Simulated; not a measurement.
# The substitutional impurity Ti_Mg in MgO (Fm-3m) at charge 0, part 2 of 3

Aim: the structure, spin and electronic states of Ti_Mg in MgO (Fm-3m) with charge 0. The model is a cell of 54 host atoms with 1 Mg taken out and 1 Ti put in.

Plane-wave PAW DFT, r2SCAN; relaxation and single points of a defect supercell.

So far. Step 2 (Geometry, r2SCAN): After 80 cycles the residual stands at 0.10, against 0.36 at cycle 41 and a least value of 0.0019. The cap of 80 cycles in the input ended the loop.

### Step 3. Geometry

Level of this step: plane-wave PAW DFT, r2SCAN; relaxation of all atoms of a defect supercell; PAW set soft_1.

Random displacements of about 0.05 Å break the site symmetry at the start, so that the relaxation can reach a distorted minimum if there is one. Forces are taken at one point at (¼, ¼, ¼).

The mend: a small smearing, so that levels that cross can share an electron.

File q0.relax_smeared/input.yaml:

```yaml
crystal:
  lattice:
    - [0.0, 6.31124291, 6.31124291]
    - [6.31124291, 0.0, 6.31124291]
    - [6.31124291, 6.31124291, 0.0]
  atoms:
    - { symbol: Mg, position: [0.0, 0.0, 0.0] }
    - { symbol: O, position: [0.16666667, 0.16666667, 0.16666667] }
    - { symbol: Mg, position: [0.0, 0.0, 0.33333333] }
    - { symbol: O, position: [0.16666667, 0.16666667, 0.5] }
    - { symbol: Mg, position: [0.0, 0.0, 0.66666667] }
    - { symbol: O, position: [0.16666667, 0.16666667, 0.83333333] }
    - { symbol: Mg, position: [0.0, 0.33333333, 0.0] }
    - { symbol: O, position: [0.16666667, 0.5, 0.16666667] }
    - { symbol: Mg, position: [0.0, 0.33333333, 0.33333333] }
    - { symbol: O, position: [0.16666667, 0.5, 0.5] }
    - { symbol: Mg, position: [0.0, 0.33333333, 0.66666667] }
    - { symbol: O, position: [0.16666667, 0.5, 0.83333333] }
    - { symbol: Mg, position: [0.0, 0.66666667, 0.0] }
    - { symbol: O, position: [0.16666667, 0.83333333, 0.16666667] }
    - { symbol: Mg, position: [0.0, 0.66666667, 0.33333333] }
    - { symbol: O, position: [0.16666667, 0.83333333, 0.5] }
    - { symbol: Mg, position: [0.0, 0.66666667, 0.66666667] }
    - { symbol: O, position: [0.16666667, 0.83333333, 0.83333333] }
    - { symbol: Mg, position: [0.33333333, 0.0, 0.0] }
    - { symbol: O, position: [0.5, 0.16666667, 0.16666667] }
    - { symbol: Mg, position: [0.33333333, 0.0, 0.33333333] }
    - { symbol: O, position: [0.5, 0.16666667, 0.5] }
    - { symbol: Mg, position: [0.33333333, 0.0, 0.66666667] }
    - { symbol: O, position: [0.5, 0.16666667, 0.83333333] }
    - { symbol: Mg, position: [0.33333333, 0.33333333, 0.0] }
    - { symbol: O, position: [0.5, 0.5, 0.16666667] }
    - { symbol: Mg, position: [0.33333333, 0.33333333, 0.33333333] }
    - { symbol: O, position: [0.5, 0.5, 0.5] }
    - { symbol: Mg, position: [0.33333333, 0.33333333, 0.66666667] }
    - { symbol: O, position: [0.5, 0.5, 0.83333333] }
    - { symbol: Mg, position: [0.33333333, 0.66666667, 0.0] }
    - { symbol: O, position: [0.5, 0.83333333, 0.16666667] }
    - { symbol: Mg, position: [0.33333333, 0.66666667, 0.33333333] }
    - { symbol: O, position: [0.5, 0.83333333, 0.5] }
    - { symbol: Mg, position: [0.33333333, 0.66666667, 0.66666667] }
    - { symbol: O, position: [0.5, 0.83333333, 0.83333333] }
    - { symbol: Mg, position: [0.66666667, 0.0, 0.0] }
    - { symbol: O, position: [0.83333333, 0.16666667, 0.16666667] }
    - { symbol: Mg, position: [0.66666667, 0.0, 0.33333333] }
    - { symbol: O, position: [0.83333333, 0.16666667, 0.5] }
    - { symbol: Mg, position: [0.66666667, 0.0, 0.66666667] }
    - { symbol: O, position: [0.83333333, 0.16666667, 0.83333333] }
    - { symbol: Mg, position: [0.66666667, 0.33333333, 0.0] }
    - { symbol: O, position: [0.83333333, 0.5, 0.16666667] }
    - { symbol: Mg, position: [0.66666667, 0.33333333, 0.33333333] }
    - { symbol: O, position: [0.83333333, 0.5, 0.5] }
    - { symbol: Mg, position: [0.66666667, 0.33333333, 0.66666667] }
    - { symbol: O, position: [0.83333333, 0.5, 0.83333333] }
    - { symbol: Mg, position: [0.66666667, 0.66666667, 0.0] }
    - { symbol: O, position: [0.83333333, 0.83333333, 0.16666667] }
    - { symbol: Ti, position: [0.66666667, 0.66666667, 0.33333333] }
    - { symbol: O, position: [0.83333333, 0.83333333, 0.5] }
    - { symbol: Mg, position: [0.66666667, 0.66666667, 0.66666667] }
    - { symbol: O, position: [0.83333333, 0.83333333, 0.83333333] }
  host:
    repeats: [3, 3, 3]
    atoms:
      - { symbol: Mg, position: [0.0, 0.0, 0.0] }
      - { symbol: O, position: [0.5, 0.5, 0.5] }
basis:
  ecutwfc: 500
  xc_grid: 2
hamiltonian:
  xc: r2scan
  pseudopotentials: { kind: paw, paw: { folder: soft_1 } }
kpoints:
  mp_grid: { grid: [1, 1, 1], shift: [0.25, 0.25, 0.25] }
scf:
  occupations: { method: fermi_dirac, width: 0.01 }
  max_iter: 80
output:
  forces: true
  charged_corrections:
    epsilon: 3.24
    static_epsilon: 10.37
    defect_position: [0.666667, 0.666667, 0.333333]
relax:
  f_tol: 0.02
  max_steps: 80
  random_displacement: { amplitude: 0.05, seed: 246 }
checkpoint:
  write: "../q0.relax_smeared.run"
  compress: false
  write_wavefunctions: true
  write_every: 100000
```

Command:

```
$ dft run input.yaml --threads 4 --pin off --max-ram 15073MiB --backend cpu --events-out ev --progress --plain --runs-dir out
```

Numbers of over 12 decimals in the logs are rounded to 6 here.

Log:

```text
[...]
Crystal: 54 atoms, lattice volume = 502.776 Å³
Basis set: ecut = 500 eV, 12675 PW (Γ), exchange–correlation on 144×144×144 points (8 copies of the dense FFT grid, shifted against one another)
Bands: 271, of which v1, the nominal top of the filled ones, is band 217 counted from 1 (216 counted from 0)
Symmetry: 1 space group operations
k-points: 1
[...]
SCF iter   1: F=—  HF=-68017.374285 eV  |F-HF|=—  |Δ(HF+E_count)|=         —  Δρ=8.34e-2  dr2=2.28e1  dr2_τ=1.96e0  ethr=3.10e-3  ⟨swp⟩=6.0  Hψ=1001  notcnv=0  defer=7
[...]
SCF iter  41: F=-68027.445172 eV  HF=-68027.445173 eV  |F-HF|=1.29e-6  |Δ(HF+E_count)|=   1.64e-5  Δρ=5.75e-5  dr2=7.75e-6  dr2_τ=3.44e-7  ethr=2.30e-9  ⟨swp⟩=3.0  Hψ=913  notcnv=0
SCF 1 converged in 41 iterations: F = -68027.445172 eV  dr2 = 7.75e-6
[...]
relax step   1: F+E_penalty+E_count = -68027.44517170 eV  Δ(F+E_penalty+E_count) = +0.000e0 eV  max|allowed force component| = 1.555e0 eV/Å  Δτ_max = 0.0000 Å  (41 SCF iters, dr2 threshold 1.00e-5 eV, accepted)
[... the SCF cycles and remarks between the steps are left out from here to the last step ...]
relax step   2: F+E_penalty+E_count = -68028.06973237 eV  Δ(F+E_penalty+E_count) = -6.246e-1 eV  max|allowed force component| = 9.751e-1 eV/Å  Δτ_max = 0.0694 Å  (23 SCF iters, dr2 threshold 1.00e-4 eV, accepted)
relax step   3: F+E_penalty+E_count = -68028.40519124 eV  Δ(F+E_penalty+E_count) = -3.355e-1 eV  max|allowed force component| = 1.761e-1 eV/Å  Δτ_max = 0.0792 Å  (18 SCF iters, dr2 threshold 5.94e-5 eV, accepted)
relax step   4: F+E_penalty+E_count = -68028.41366750 eV  Δ(F+E_penalty+E_count) = -8.476e-3 eV  max|allowed force component| = 6.227e-2 eV/Å  Δτ_max = 0.0128 Å  (14 SCF iters, dr2 threshold 1.94e-6 eV, accepted)
relax step   5: F+E_penalty+E_count = -68028.41710431 eV  Δ(F+E_penalty+E_count) = -3.437e-3 eV  max|allowed force component| = 6.870e-2 eV/Å  Δτ_max = 0.0103 Å  (19 SCF iters, accepted)
relax step   6: F+E_penalty+E_count = -68027.99278496 eV  Δ(F+E_penalty+E_count) = +4.243e-1 eV  max|allowed force component| = 1.350e0 eV/Å  Δτ_max = 0.1900 Å  (9 SCF iters, dr2 threshold 5.90e-7 eV, rejected (line search))
relax step   7: F+E_penalty+E_count = -68028.42044823 eV  Δ(F+E_penalty+E_count) = -3.344e-3 eV  max|allowed force component| = 1.093e-1 eV/Å  Δτ_max = 0.0083 Å  (32 SCF iters, accepted)
relax step   8: F+E_penalty+E_count = -68028.39507126 eV  Δ(F+E_penalty+E_count) = +2.538e-2 eV  max|allowed force component| = 3.589e-1 eV/Å  Δτ_max = 0.0953 Å  (7 SCF iters, dr2 threshold 1.19e-5 eV, rejected (line search))
relax step   9: F+E_penalty+E_count = -68028.43964084 eV  Δ(F+E_penalty+E_count) = -1.919e-2 eV  max|allowed force component| = 1.217e-1 eV/Å  Δτ_max = 0.0476 Å  (12 SCF iters, accepted)
relax step  10: F+E_penalty+E_count = -68028.43001991 eV  Δ(F+E_penalty+E_count) = +9.621e-3 eV  max|allowed force component| = 3.149e-1 eV/Å  Δτ_max = 0.0478 Å  (5 SCF iters, dr2 threshold 1.48e-5 eV, rejected (line search))
relax step  11: F+E_penalty+E_count = -68028.44283258 eV  Δ(F+E_penalty+E_count) = -3.192e-3 eV  max|allowed force component| = 7.939e-2 eV/Å  Δτ_max = 0.0239 Å  (9 SCF iters, accepted)
relax step  12: F+E_penalty+E_count = -68028.44085941 eV  Δ(F+E_penalty+E_count) = +1.973e-3 eV  max|allowed force component| = 1.775e-1 eV/Å  Δτ_max = 0.0250 Å  (7 SCF iters, dr2 threshold 2.68e-6 eV, rejected (line search))
relax step  13: F+E_penalty+E_count = -68028.44488303 eV  Δ(F+E_penalty+E_count) = -2.050e-3 eV  max|allowed force component| = 7.923e-2 eV/Å  Δτ_max = 0.0125 Å  (8 SCF iters, accepted)
relax step  14: F+E_penalty+E_count = -68028.44615079 eV  Δ(F+E_penalty+E_count) = -1.268e-3 eV  max|allowed force component| = 4.207e-2 eV/Å  Δτ_max = 0.0085 Å  (5 SCF iters, dr2 threshold 2.67e-6 eV, accepted)
relax step  15: F+E_penalty+E_count = -68028.44633282 eV  Δ(F+E_penalty+E_count) = -1.820e-4 eV  max|allowed force component| = 1.679e-2 eV/Å  Δτ_max = 0.0029 Å  (5 SCF iters, dr2 threshold 4.99e-7 eV, accepted)
iter 1 solved again at ethr=1.13e-10 eV; its pass at ethr=3.10e-3 eV (dr2=4.89e-7 eV) is discarded
[...]
SCF iter   3: F=-68028.446333 eV  HF=-68028.446333 eV  |F-HF|=1.69e-8  |Δ(HF+E_count)|=   1.14e-8  Δρ=3.16e-6  dr2=3.47e-8  dr2_τ=1.75e-9  ethr=2.30e-11  ⟨swp⟩=4.0  Hψ=686  notcnv=0
SCF 16 converged in 3 iterations: F = -68028.446333 eV  dr2 = 3.47e-8
relax step  16: F+E_penalty+E_count = -68028.44633293 eV  Δ(F+E_penalty+E_count) = -1.120e-7 eV  max|allowed force component| = 1.678e-2 eV/Å  Δτ_max = 0.0000 Å  (3 SCF iters, accepted)
NSCF: frozen V_eff on 1 k-points
the band table was solved once a step of the walk had ended and its energy, with any forces and stress, was formed, with the checks that follow a solve (918 applications of the Hamiltonian). They found nothing against the state; [...]
[...]
SCF iter   2: F=-68028.446333 eV  HF=-68028.446333 eV  |F-HF|=6.88e-9  |Δ(HF+E_count)|=   1.28e-8  Δρ=1.97e-6  dr2=1.44e-8  dr2_τ=8.65e-10  ethr=8.00e-12  ⟨swp⟩=3.0  Hψ=604  notcnv=0
SCF 17 converged in 2 iterations: F = -68028.446333 eV  dr2 = 1.44e-8
[...]
SCF converged after 2 iterations
Free energy (F): -68028.446333 eV
[...]
Internal energy: -68028.444790 eV  (E = F + TS)
E sigma→0 (E₀):  -68028.445561 eV
Entropy (-TS):   -0.001543 eV (-0.029 meV/atom)
Fermi energy:    13.705856 eV
[...]
--- Forces (eV/Å), atoms counted from 1 ---
  atom   1  Mg     0.00033578    -0.00082558     0.00220260
  atom   2  O      0.00261456    -0.00324691     0.00038289
  [... 25 atoms left out ...]
  atom  28  O      0.00017564    -0.00386683     0.00566045
  [... 3 atoms left out ...]
  atom  32  O      0.00014783     0.01667049    -0.00078450
  [... 1 atom left out ...]
  atom  34  O     -0.01456616    -0.00431826     0.00146782
  atom  35  Mg    -0.00179044    -0.00214277    -0.00680583
  [... 8 atoms left out ...]
  atom  44  O     -0.00172498    -0.00367211     0.00308111
  [... 1 atom left out ...]
  atom  46  O      0.00069359    -0.01182790     0.00315855
  atom  47  Mg    -0.00265425     0.00099644    -0.00046790
  [... 2 atoms left out ...]
  atom  50  O     -0.00008114    -0.00082072    -0.00741848
  atom  51  Ti     0.00554919    -0.00531772     0.00366462
  [... 1 atom left out ...]
  atom  53  Mg     0.00150265     0.00914353     0.00217984
  [... 1 atom left out ...]
  max |Σ_I F_I| component: 2.14e-2 eV/Å
--- Band table (eV) ---
[...]
--- Relaxed structure (16 steps of the walk, 12 accepted, 0 SCFs on fresh bases) ---
  F+E_penalty+E_count = -68028.44633293 eV   max|allowed force component| = 1.678e-2 eV/Å
  atoms:
    - { symbol: Mg, position: [0.001710, 0.001631, -0.002155] }
    - { symbol: O, position: [0.164465, 0.169417, 0.166216] }
    [... 25 atoms left out ...]
    - { symbol: O, position: [0.493753, 0.491414, 0.508290] }
    [... 3 atoms left out ...]
    - { symbol: O, position: [0.493694, 0.842365, 0.157344] }
    [... 1 atom left out ...]
    - { symbol: O, position: [0.504266, 0.829068, 0.495099] }
    - { symbol: Mg, position: [0.332065, 0.663813, 0.668060] }
    [... 8 atoms left out ...]
    - { symbol: O, position: [0.829960, 0.504438, 0.170494] }
    [... 1 atom left out ...]
    - { symbol: O, position: [0.840546, 0.491159, 0.508100] }
    - { symbol: Mg, position: [0.667131, 0.334377, 0.665115] }
    [... 2 atoms left out ...]
    - { symbol: O, position: [0.840516, 0.842092, 0.157178] }
    - { symbol: Ti, position: [0.667195, 0.666650, 0.332701] }
    [... 1 atom left out ...]
    - { symbol: Mg, position: [0.669812, 0.663793, 0.667901] }
    [... 1 atom left out ...]
```

It took 5.8 min on 4 threads of Intel Xeon Platinum 8259CL at 2.50GHz (Skylake/Cascade Lake), shared host; peak memory 1.6 GiB; 21 min of CPU time.

Relaxation path:

| step | energy less that of the first step (eV) | largest force component (eV/Å) |
| --- | --- | --- |
| 1 | 0.0000 | 1.5545 |
| 2 | -0.6246 | 0.9751 |
| 3 | -0.9600 | 0.1761 |
| 4 | -0.9685 | 0.0623 |
| 5 | -0.9719 | 0.0687 |
| 6 | -0.5476 | 1.3498 |
| 7 | -0.9753 | 0.1093 |
| 8 | -0.9499 | 0.3589 |
| 9 | -0.9945 | 0.1217 |
| 10 | -0.9848 | 0.3149 |
| 11 | -0.9977 | 0.0794 |
| 12 | -0.9957 | 0.1775 |
| 13 | -0.9997 | 0.0792 |
| 14 | -1.0010 | 0.0421 |
| 15 | -1.0012 | 0.0168 |
| 16 | -1.0012 | 0.0168 |

Relaxation steps 6, 8, 10, 12 were tried and not accepted.

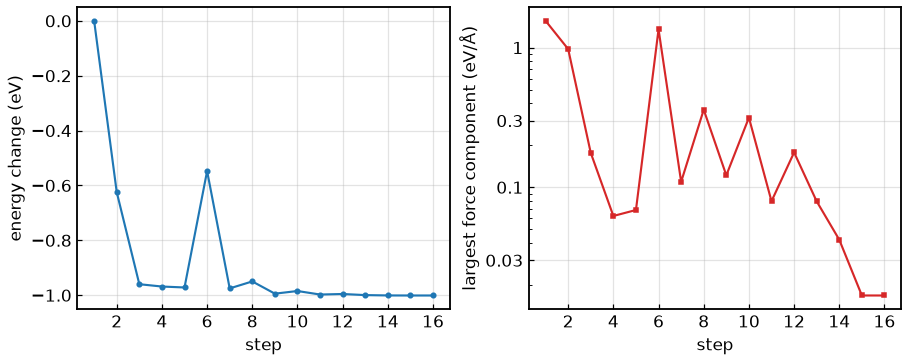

Energy and largest force along the relaxation.

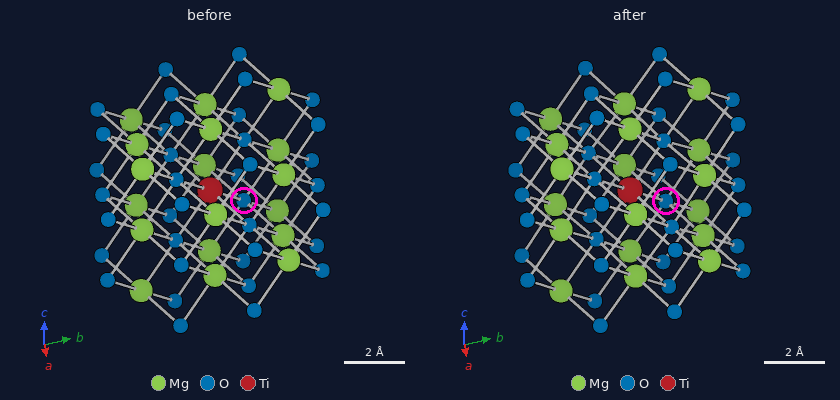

Before and after: the atoms that start within 5 Å of the centre. O32, which moves most, is ringed if it is among them.

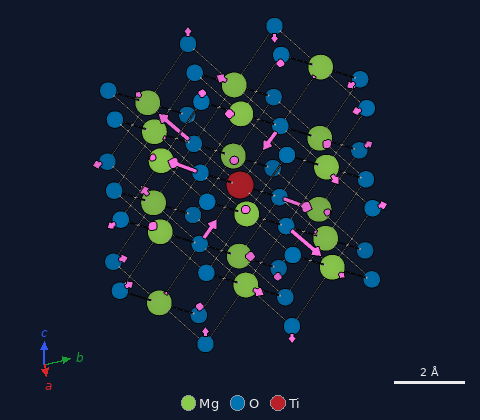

Displacements in the relaxation from the typed sites near the centre, exaggerated, the mean shift taken out; the longest in the cell stands for 0.10 Å.

The atoms that moved most (Å, from the sites as typed, ahead of the random displacement, the mean shift of all atoms taken out):

```csv
atom,dx,dy,dz,length
O32,0.001,-0.098,0.014,0.099
O46,-0.001,0.098,-0.014,0.099
O28,0.001,0.014,-0.097,0.098
O50,-0.001,-0.014,0.097,0.098
O44,0.055,0.004,0.003,0.056
O34,-0.055,-0.003,-0.004,0.055
Mg9,0.006,0.031,-0.002,0.031
Mg13,0.006,-0.002,0.030,0.031
```

The largest force component ends at 0.0168 eV/Å, within the tolerance of 0.02 eV/Å. The energy fell by 1.00 eV, counted from the randomly displaced start.

Neighbours of Ti51 at the end:

```
atom  distance (Å)
 O44         2.047
 O34         2.050
 O28         2.201
 O46         2.201
 O50         2.201
 O32         2.202
Mg15         2.952
Mg33         2.952
Mg47         2.966
Mg37         2.967
Mg53         2.991
Mg45         2.991
Mg49         2.991
Mg39         2.992
 Mg9         2.992
Mg35         2.992
```

[end of part 2 of 3]

[Logs are printed without paths, hosts, clocks, repeated set-up lines and the standing remarks that a program may print on its own settings, such as how far it seeks lower states.]

[Hosts, paths, dates, database ids (printed as entryN), source tags and the programs' standing remarks are cut or masked in the printed files.]

[A defect's name tells the site on which it was built; relaxed atoms can leave that site.]

[For some hosts the program warned that the k-mesh of the response run may be too coarse for force constants and the static dielectric constant; such warnings are not shown here.]
